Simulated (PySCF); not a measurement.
# 4-hydroxy-1-fluorobenzene: NMR shifts at several levels of theory, part 1 of 2

Aim: compute the NMR shifts of 4-hydroxy-1-fluorobenzene (`Oc1ccc(F)cc1`) at several levels, and see how far they spread and what each costs.

Programs: PySCF 2.14.0, with density-fitted response routines of our own. Each step states its level of theory. These are calculated values for one molecule in the gas phase, unless marked as measured. Atoms count from 0, in the outputs and in this text.

**Measured values to compare with.**

G. Saielli, R. Bini, A. Bagno, Computational 19F NMR. 2. Organic compounds, RSC Adv. 2014, ESI (exp. from Berger-Braun-Kalinowski 1994 and Everett 1995) reports: 19F shift of F5 against CFCl3 (phase not stated) -124.6 ppm.

The results are compared with them further down.

## (1) Starting geometry

13 atoms, charge 0, multiplicity 1; geometry from: GFN2-xTB.

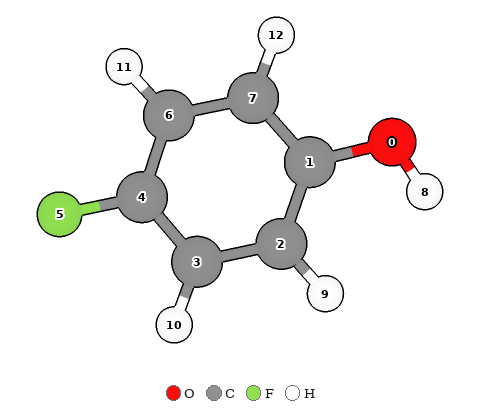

The starting geometry (oxygen red, carbon grey, fluorine green, hydrogen white), atoms numbered; sticks join atoms by distance.

## (2) Optimising the geometry at PBE0-D3(BJ)/def2-SVP

The job: settings as JSON, then the geometry in Å.

```
{"job": {"xc": "PBE0", "basis": "def2-SVP", "d3": "d3bj", "grid": 1, "kind": "geom"}, "charge": 0, "multiplicity": 1}
O     -2.164952    -0.895102    -0.891928
C     -0.996294    -0.410264    -0.397551
C      0.079877    -0.096204    -1.220234
C      1.253448     0.395303    -0.677892
C      1.335222     0.566781     0.690322
F      2.480486     1.046164     1.225207
C      0.276836     0.261119     1.527951
C     -0.891681    -0.228150     0.979601
H     -2.110121    -0.976698    -1.851786
H     -0.001266    -0.236899    -2.289451
H      2.095337     0.643264    -1.304207
H      0.375742     0.407934     2.591618
H     -1.737022    -0.476761     1.600622
```

What it wrote:

```text
step   0  E = -405.97263140  max force = 0.017453
step   1  E = -405.97375663  max force = 0.002753
step   2  E = -405.97376719  max force = 0.001040
step   3  E = -405.97377579  max force = 0.000588
step   4  E = -405.97377728  max force = 0.000512
step   5  E = -405.97377833  max force = 0.000383
optimisation converged
```

Run time: 36 s. Hardware: 1 thread, shared host.

Step by step:

```
step  energy from step 0 (eV)  largest force component (eV/Å)
   0                   0.0000                          0.8975
   1                  -0.0306                          0.1416
   2                  -0.0309                          0.0535
   3                  -0.0311                          0.0302
   4                  -0.0312                          0.0263
   5                  -0.0312                          0.0197
```

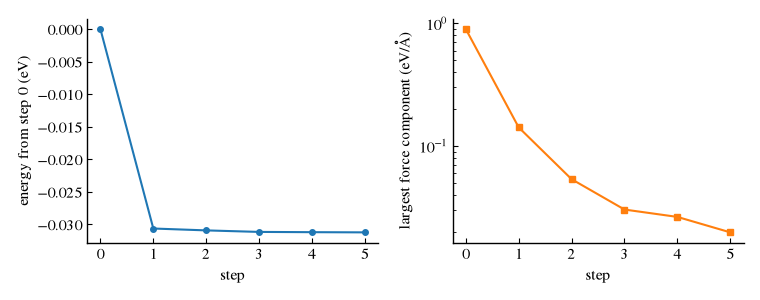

Energy and force, step by step.

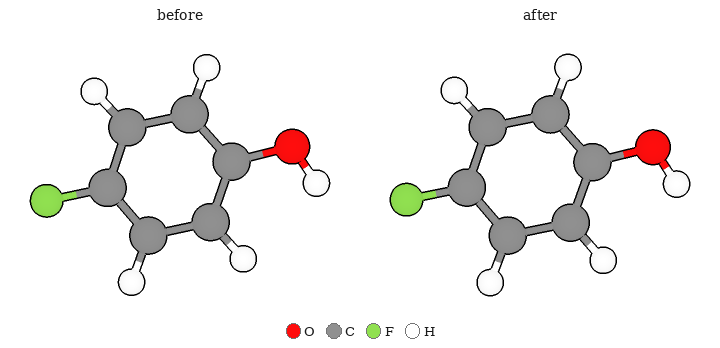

Before and after, at one scale.

Close pairs (by a distance rule), those that changed most:

```
  bond  before (Å)  after (Å)  change (Å)
 C4–F5       1.352      1.335      -0.017
C7–H12       1.078      1.092      +0.014
C6–H11       1.078      1.092      +0.013
C3–H10       1.078      1.092      +0.013
 C2–H9       1.081      1.094      +0.013
 C2–C3       1.383      1.394      +0.011
 C6–C7       1.380      1.390      +0.010
 O0–C1       1.358      1.351      -0.008
```

The end geometry stands in the next job.

```
                         at the end point                value
  point group (found at 0.08 Å tolerance)                   Cs
rotational constants (GHz, main isotopes)  5.653, 1.457, 1.159
                        dipole moment (D)                 2.08
```

## (3) NMR shieldings: HF/pcSseg-1

The job: settings as JSON, then the geometry in Å.

```
{"job": {"kind": "nmr", "xc": "HF", "basis": "pcSseg-1", "pop": false}, "charge": 0, "multiplicity": 1}
O     -2.030342    -0.964620    -0.924173
C     -0.863061    -0.495610    -0.431910
C      0.230001    -0.181430    -1.244688
C      1.411792     0.301849    -0.685602
C      1.493313     0.468026     0.689428
F      2.623101     0.930544     1.230077
C      0.416382     0.159830     1.513511
C     -0.760721    -0.322043     0.952713
H     -1.965571    -1.037040    -1.881811
H      0.159294    -0.314488    -2.328719
H      2.271954     0.551257    -1.309824
H      0.512025     0.301183     2.591876
H     -1.620485    -0.571622     1.577317
```

Method: GIAO HF/pcSseg-1 NMR shielding, non-relativistic, gas phase.

What it wrote:

```text
final grid: 116920 points
cycle   1  E = -404.2115061889  dE =  2.319e+00  |g| = 7.209e-01  |ddm| = 3.507e+00
cycle   2  E = -404.3188448687  dE = -1.073e-01  |g| = 3.753e-01  |ddm| = 8.119e-01
cycle   3  E = -404.3435115857  dE = -2.467e-02  |g| = 8.893e-02  |ddm| = 3.372e-01
cycle   4  E = -404.3456339211  dE = -2.122e-03  |g| = 1.665e-02  |ddm| = 1.093e-01
cycle   5  E = -404.3457272034  dE = -9.328e-05  |g| = 5.652e-03  |ddm| = 2.621e-02
cycle   6  E = -404.3457390371  dE = -1.183e-05  |g| = 2.098e-03  |ddm| = 7.283e-03
cycle   7  E = -404.3457419425  dE = -2.905e-06  |g| = 7.512e-04  |ddm| = 4.025e-03
cycle   8  E = -404.3457424050  dE = -4.625e-07  |g| = 3.825e-04  |ddm| = 1.449e-03
cycle   9  E = -404.3457425499  dE = -1.449e-07  |g| = 1.548e-04  |ddm| = 8.646e-04
cycle  10  E = -404.3457425846  dE = -3.470e-08  |g| = 6.232e-05  |ddm| = 4.923e-04
cycle  11  E = -404.3457425898  dE = -5.184e-09  |g| = 2.308e-05  |ddm| = 2.040e-04
cycle  12  E = -404.3457425902  dE = -4.560e-10  |g| = 5.975e-06  |ddm| = 6.994e-05
converged SCF energy = -404.3457425902

GIAO shielding tensors (ppm)
atom      isotropic    diamagn.    paramagn.     s11        s22        s33       span
  0 O      247.931     389.804    -141.873    207.817    251.879    284.098     76.281
  1 C       31.533     252.654    -221.121    -76.129     30.813    139.916    216.045
  2 C       72.586     257.728    -185.142    -17.011     67.634    167.135    184.147
  3 C       66.422     256.127    -189.705    -27.160     51.119    175.306    202.466
  4 C       29.755     252.868    -223.113    -71.356     52.047    108.576    179.932
  5 F      355.820     478.326    -122.506    302.854    359.535    405.070    102.215
  6 C       64.382     255.814    -191.433    -30.295     47.907    175.533    205.828
  7 C       67.532     253.651    -186.120    -25.158     52.956    174.797    199.954
  8 H       27.881      31.742      -3.861     18.505     26.403     38.736     20.232
  9 H       25.039      31.751      -6.712     20.749     26.365     28.002      7.253
 10 H       24.373      29.406      -5.033     20.326     25.658     27.136      6.810
 11 H       24.258      29.286      -5.028     20.295     25.464     27.015      6.721
 12 H       24.407      30.097      -5.690     20.097     25.580     27.544      7.446
```

Wall time 6.8 s (1 thread, shared host).

Shifts follow as δ = σ(reference) − σ, with reference shieldings (ppm) from runs at the same level and on the same kind of geometry: 1H TMS 31.69, 13C TMS 190.8, 19F CFCl3 246.4, 17O H2O 333.3. The references are single molecules in the gas phase, so shifts against H2O, NH3, PH3, H3PO4 or CFCl3 are not on the usual liquid scales and can be off by tens of ppm. Atoms listed in one row are averaged.

```
   atoms                       environment  σ (ppm)  δ (ppm)  measured
      C4  aromatic carbon bearing fluorine     29.8    161.1         –
      C1    aromatic carbon bearing oxygen     31.5    159.3         –
  C3, C6                       aromatic CH     65.4    125.4         –
  C2, C7                       aromatic CH     70.1    120.8         –
H10, H11        hydrogen on an aromatic CH    24.32     7.37         –
 H9, H12        hydrogen on an aromatic CH    24.72     6.96         –
      H8  hydrogen on a phenol-type oxygen    27.88     3.80         –
      O0                phenol-type oxygen    247.9     85.4         –
      F5                     aryl fluorine    355.8   -109.5    -124.6
```

Measured data from: G. Saielli, R. Bini, A. Bagno, Computational 19F NMR. 2. Organic compounds, RSC Adv. 2014, ESI (exp. from Berger-Braun-Kalinowski 1994 and Everett 1995), against CFCl3.

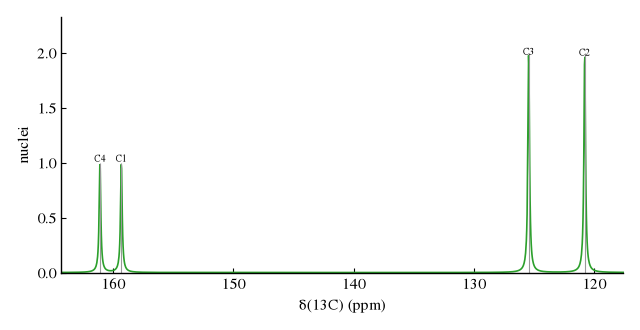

13C lines at the computed shifts, without couplings. Lines are broadened to a width of 0.16 ppm (Lorentzian).

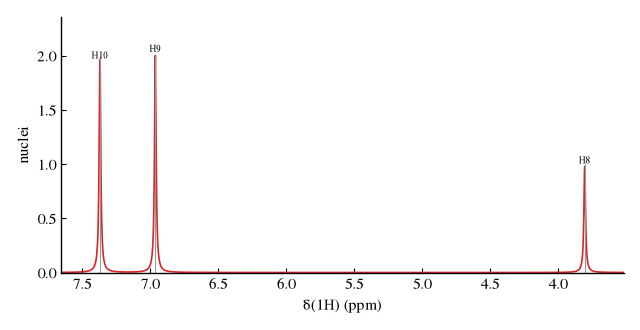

1H lines at the computed shifts, without couplings. Lines are broadened to a width of 0.01 ppm (Lorentzian).

## (4) Nuclear shieldings: mPW1PW91/pcSseg-1

Settings changed since step 3:

```diff
@@ -1,2 +1,2 @@
-{"job": {"kind": "nmr", "xc": "HF", "basis": "pcSseg-1", "pop": false}, "charge": 0, "multiplicity": 1}
+{"job": {"kind": "nmr", "xc": "mPW1PW91", "basis": "pcSseg-1", "pop": false}, "charge": 0, "multiplicity": 1}
 O     -2.030342    -0.964620    -0.924173
```

Method: GIAO mPW1PW91/pcSseg-1 NMR shielding, non-relativistic, gas phase.

What it wrote:

```text
coarse grid: 11792 points
cycle   1  E = -406.4140570780  dE =  1.482e+00  |g| = 6.976e-01  |ddm| = 3.584e+00
cycle   2  E = -406.3552048041  dE =  5.885e-02  |g| = 9.288e-01  |ddm| = 1.337e+00
cycle   3  E = -406.4987329164  dE = -1.435e-01  |g| = 1.179e-01  |ddm| = 8.317e-01
cycle   4  E = -406.5016297963  dE = -2.897e-03  |g| = 4.180e-02  |ddm| = 1.411e-01
cycle   5  E = -406.5020119990  dE = -3.822e-04  |g| = 1.518e-02  |ddm| = 4.783e-02
cycle   6  E = -406.5020680272  dE = -5.603e-05  |g| = 4.020e-03  |ddm| = 1.726e-02
cycle   7  E = -406.5020719655  dE = -3.938e-06  |g| = 1.346e-03  |ddm| = 4.689e-03
final grid: 116920 points
cycle   8  E = -406.5658741237  dE = -2.716e-05  |g| = 6.501e-03  |ddm| = 3.298e-02
cycle   9  E = -406.5658644182  dE =  9.706e-06  |g| = 9.698e-03  |ddm| = 1.330e-02
cycle  10  E = -406.5658832225  dE = -1.880e-05  |g| = 7.187e-04  |ddm| = 8.196e-03
cycle  11  E = -406.5658833229  dE = -1.004e-07  |g| = 1.247e-04  |ddm| = 6.825e-04
cycle  12  E = -406.5658833259  dE = -2.972e-09  |g| = 4.944e-05  |ddm| = 1.209e-04
cycle  13  E = -406.5658833263  dE = -4.220e-10  |g| = 1.858e-05  |ddm| = 5.196e-05
converged SCF energy = -406.5658833263

GIAO shielding tensors (ppm)
atom      isotropic    diamagn.    paramagn.     s11        s22        s33       span
  0 O      215.618     388.108    -172.491    168.083    227.890    250.879     82.796
  1 C       25.854     254.299    -228.445    -63.460     17.803    123.219    186.679
  2 C       66.430     257.928    -191.498    -15.294     60.753    153.832    169.126
  3 C       62.614     255.886    -193.272    -22.968     46.744    164.065    187.034
  4 C       20.042     252.847    -232.805    -63.237     35.473     87.890    151.127
  5 F      303.848     476.937    -173.089    232.231    306.109    373.205    140.975
  6 C       60.909     255.511    -194.603    -25.630     43.866    164.490    190.119
  7 C       62.911     253.188    -190.277    -21.060     45.730    164.064    185.124
  8 H       27.634      31.791      -4.157     19.700     26.461     36.741     17.041
  9 H       24.899      31.731      -6.832     21.270     25.595     27.831      6.562
 10 H       24.373      29.513      -5.140     20.947     25.110     27.061      6.114
 11 H       24.246      29.392      -5.146     20.898     24.909     26.931      6.033
 12 H       24.356      30.116      -5.761     20.706     24.978     27.383      6.678
```

Wall time 14 s (1 thread, shared host).

This run: δ C4 163.5, C1 157.7, C3 121.8, C2 118.9, H10 7.01, H9 6.69 ppm (means over like atoms).

## (5) Nuclear shieldings: PBE0/STO-3G

Settings changed since step 4:

```diff
@@ -1,2 +1,2 @@
-{"job": {"kind": "nmr", "xc": "mPW1PW91", "basis": "pcSseg-1", "pop": false}, "charge": 0, "multiplicity": 1}
+{"job": {"kind": "nmr", "xc": "PBE0", "basis": "STO-3G", "pop": true}, "charge": 0, "multiplicity": 1}
 O     -2.030342    -0.964620    -0.924173
```

Level: GIAO PBE0/STO-3G NMR shielding, non-relativistic, gas phase.

What it wrote:

```text
coarse grid: 11792 points
cycle   1  E = -400.9352208750  dE =  1.740e+00  |g| = 5.179e-01  |ddm| = 5.204e+00
cycle   2  E = -400.9124557848  dE =  2.277e-02  |g| = 6.295e-01  |ddm| = 1.453e+00
cycle   3  E = -401.0259770157  dE = -1.135e-01  |g| = 6.900e-02  |ddm| = 8.296e-01
cycle   4  E = -401.0274167765  dE = -1.440e-03  |g| = 3.075e-02  |ddm| = 1.491e-01
cycle   5  E = -401.0277262276  dE = -3.095e-04  |g| = 7.651e-03  |ddm| = 5.415e-02
cycle   6  E = -401.0277450100  dE = -1.878e-05  |g| = 2.745e-03  |ddm| = 1.391e-02
cycle   7  E = -401.0277475847  dE = -2.575e-06  |g| = 2.920e-04  |ddm| = 4.163e-03
final grid: 116920 points
cycle   8  E = -400.9817451693  dE = -6.225e-06  |g| = 4.454e-03  |ddm| = 1.524e-02
cycle   9  E = -400.9817433567  dE =  1.813e-06  |g| = 5.050e-03  |ddm| = 1.289e-02
cycle  10  E = -400.9817515174  dE = -8.161e-06  |g| = 3.147e-04  |ddm| = 7.107e-03
cycle  11  E = -400.9817515486  dE = -3.111e-08  |g| = 9.312e-05  |ddm| = 5.678e-04
cycle  12  E = -400.9817515517  dE = -3.135e-09  |g| = 2.069e-05  |ddm| = 1.768e-04
cycle  13  E = -400.9817515518  dE = -1.141e-10  |g| = 1.161e-05  |ddm| = 4.207e-05
converged SCF energy = -400.9817515518

GIAO shielding tensors (ppm)
atom      isotropic    diamagn.    paramagn.     s11        s22        s33       span
  0 O      273.815     374.019    -100.205    219.019    282.880    319.544    100.525
  1 C      113.419     257.471    -144.051     70.648     86.097    183.512    112.864
  2 C      133.246     254.990    -121.744     65.789    123.173    210.776    144.987
  3 C      131.217     254.330    -123.113     60.346    113.553    219.751    159.404
  4 C      111.495     258.857    -147.362     75.467     88.515    170.504     95.037
  5 F      329.392     451.329    -121.937    242.556    247.499    498.121    255.564
  6 C      130.872     254.010    -123.138     60.638    112.125    219.852    159.214
  7 C      133.966     253.807    -119.841     70.486    113.210    218.202    147.716
  8 H       29.508      29.778      -0.270     23.218     28.299     37.007     13.789
  9 H       26.898      31.985      -5.087     23.106     28.703     28.883      5.777
 10 H       26.091      30.460      -4.369     21.983     27.688     28.603      6.619
 11 H       25.951      30.235      -4.285     21.791     27.553     28.508      6.717
 12 H       25.986      30.667      -4.681     21.121     27.880     28.956      7.835
```

Run time: 3.4 s. Hardware: 1 thread, shared host.

This run: δ C4 123.2, C1 121.3, C3 103.6, C2 101.1, H10 6.58, H9 6.16 ppm (means over like atoms).

(Continued in part 2 of 2.)
